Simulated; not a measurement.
# CH₅ClGeSi: trial inputs and their diagnosis

Aim: try 3 inputs for CH₅ClGeSi as typed, read how each ends, and find what has to change.

The runs use an electronic-structure code, Gaussian basis; the settings change from run to run.

**1. The geometry**

The structure was relaxed beforehand with PBE0-D4 in a triple-zeta def2 set.

9 atoms, charge 0, spin multiplicity 1.

Atoms are counted from 1 here; the program's logs count them from 0.

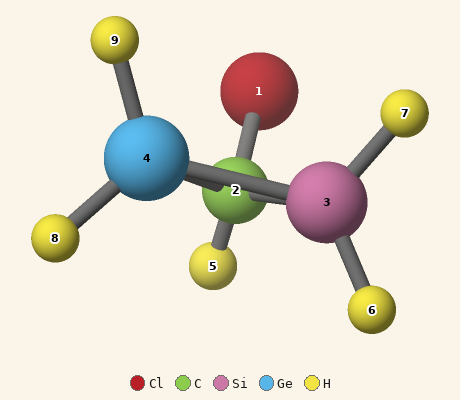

The structure; chlorine red, carbon green, silicon pink, germanium blue, hydrogen yellow; atoms are numbered from 1 in the order of the file.

**2. Attempt 1**

in.yaml reads:

```yaml
crystal:
  periodic: [false, false, false]
  atoms:
    - {symbol: Cl, position_ang: [-2.104341, 0.604625, 0.570687]}
    - {symbol: C, position_ang: [-0.864136, 0.416413, -0.299675]}
    - {symbol: Si, position_ang: [0.945950, 0.772540, 0.306752]}
    - {symbol: Ge, position_ang: [0.127862, -1.262007, -0.222111]}
    - {symbol: H, position_ang: [-1.004915, 0.561113, -1.351015]}
    - {symbol: H, position_ang: [1.676404, 1.598691, -0.362003]}
    - {symbol: H, position_ang: [0.879027, 1.313772, 1.788831]}
    - {symbol: H, position_ang: [0.463890, -1.942456, -1.474767]}
    - {symbol: H, position_ang: [-0.274025, -2.295022, 0.988350]}
basis:
  gaussian: {orbitals: "6-31G*"}
magnetization: {spin_polarized: true, initial_magnetization: 2}
hamiltonian: {xc: {name: B2PLYP}, pseudopotentials: {relativity: none}}
accuracy: high
smearing: {width: 0.1}
output: {forces: true}
```

Command:

```console
> dft run in.yaml --threads 4 --pin off --events-out ev --progress --plain --max-ram 10444MiB
```

The log of the run:

```text
Error: YAML parse error: error: line 18 column 1: unknown field `smearing`, expected one of crystal, accuracy, basis, kpoints, hamiltonian, magnetization, projection, total_charge, correlation, batch, efield, external_charges, scf, relax, neb, saddle, md, ramp, phonons, dielectric, real_time, elastic, magnetic_configurations, gw, evaluate, workflow, output, checkpoint, execution
  --> <input>:18:1
   |
16 | hamiltonian: {xc: {name: B2PLYP}, pseudopotentials: {relativity: …
17 | accuracy: high
18 | smearing: {width: 0.1}
   | ^ unknown field `smearing`, expected one of crystal, accuracy, basis, kpoints, hamiltonian, magnetization, projection, total_charge, correlation, batch, efield, external_charges, scf, relax, neb, saddle, md, ramp, phonons, dielectric, real_time, elastic, magnetic_configurations, gw, evaluate, workflow, output, checkpoint, execution
19 | output: {forces: true}
   |
```

Wall time 0.05 s (4 threads of Arm Neoverse V2, shared host).

What is wrong: The program refused the input. The input holds a key that doesn't belong there. It also asks for charge 0 and multiplicity 3, another species or state than the molecule above. Its coordinates are also moved off the relaxed structure (shortest distance 1.07 Å, against 1.09 Å), and have to be restored too. Cure: remove the key, or spell it as the input reference has it, and set charge and spin to those of the species named.

**3. Attempt 2**

in.yaml reads:

```yaml
crystal:
  periodic: [false, false, false]
  atoms:
    - {symbol: Cl, position_ang: [-2.277616, 0.588912, 0.654455]}
    - {symbol: C, position_ang: [-0.818229, 0.378449, -0.312529]}
    - {symbol: Si, position_ang: [0.871949, 0.867980, 0.377843]}
    - {symbol: Ge, position_ang: [0.288234, -1.296932, -0.174691]}
    - {symbol: H, position_ang: [-1.004644, 0.667672, -1.344628]}
    - {symbol: H, position_ang: [1.729108, 1.750515, -0.450197]}
    - {symbol: H, position_ang: [0.875932, 1.213466, 1.816417]}
    - {symbol: H, position_ang: [0.581485, -1.968225, -1.517207]}
    - {symbol: H, position_ang: [-0.157721, -2.248238, 0.933536]}
basis:
  gaussian: {orbitals: STO-3G}
magnetization: {spin_polarized: true, initial_magnetization: 0}
hamiltonian: {xc: {name: HF}}
correlation: {method: mp2, frozen_orbitals: {Cl: 9}}
accuracy: high
output: {forces: true}
```

The command is unchanged.

The log of the run:

```text
Functional definition: HF
  name "HF"
  cite "Fock, Z. Phys. 61, 126 (1930) doi:10.1007/BF01340294"
  parent pbe
  exchange = exact_x
  correlation = 0
Error: "frozen_orbitals" has no count for C
```

Wall time 0.05 s (4 threads of Arm Neoverse V2, shared host).

Diagnosis: Refused before any calculation. Frozen orbitals are typed for one element alone, and the program wants a count for each. Fix: leave frozen_orbitals out, or give every element a count that its core really has.

**4. Attempt 3**

in.yaml reads:

```yaml
crystal:
  periodic: [false, false, false]
  atoms:
    - {symbol: Cl, position_ang: [-2.273888, 0.509510, 0.731558]}
    - {symbol: C, position_ang: [-0.708546, 0.528202, -0.333592]}
    - {symbol: Si, position_ang: [0.952793, 0.769043, 0.414050]}
    - {symbol: Ge, position_ang: [0.211003, -1.260350, -0.164939]}
    - {symbol: H, position_ang: [-1.048029, 0.863360, -1.222294]}
    - {symbol: H, position_ang: [1.770386, 1.926412, -0.602290]}
    - {symbol: H, position_ang: [0.856386, 1.229903, 1.838355]}
    - {symbol: H, position_ang: [0.642359, -2.088772, -1.402440]}
    - {symbol: H, position_ang: [-0.184985, -2.121077, 1.090311]}
basis:
  gaussian: {orbitals: "6-31G*", final_grid: {core_spheres: 8, valence_spheres: 7, degree: 23}}
magnetization: {spin_polarized: true, initial_magnetization: 0}
hamiltonian: {xc: {name: HF}}
correlation: {method: mp2, frozen_orbitals: {Cl: 9}}
output: {forces: true}
```

Launched as before.

The log of the run:

```text
Functional definition: HF
  name "HF"
  cite "Fock, Z. Phys. 61, 126 (1930) doi:10.1007/BF01340294"
  parent pbe
  exchange = exact_x
  correlation = 0
Error: "frozen_orbitals" has no count for C
```

Wall time 0.05 s (4 threads of Arm Neoverse V2, shared host).

Diagnosis: The program refused the input. Frozen orbitals are typed for one element alone, and the program wants a count for each. Its coordinates are also moved off the relaxed structure (shortest distance 1.01 Å, against 1.09 Å), and have to be restored too. Fix: leave frozen_orbitals out, or give every element a count that its core really has.

**5. How the tries ended**

```csv
attempt,level,ended,cause,time
1,B2PLYP/6-31G*,refused,the input holds a key that doesn't belong there,0.05 s
2,MP2/STO-3G,refused,"frozen orbitals are typed for one element alone, and the program wants a count for each",0.05 s
3,MP2/6-31G*,refused,"frozen orbitals are typed for one element alone, and the program wants a count for each",0.05 s
```

3 refused. A refusal costs next to no computing time.
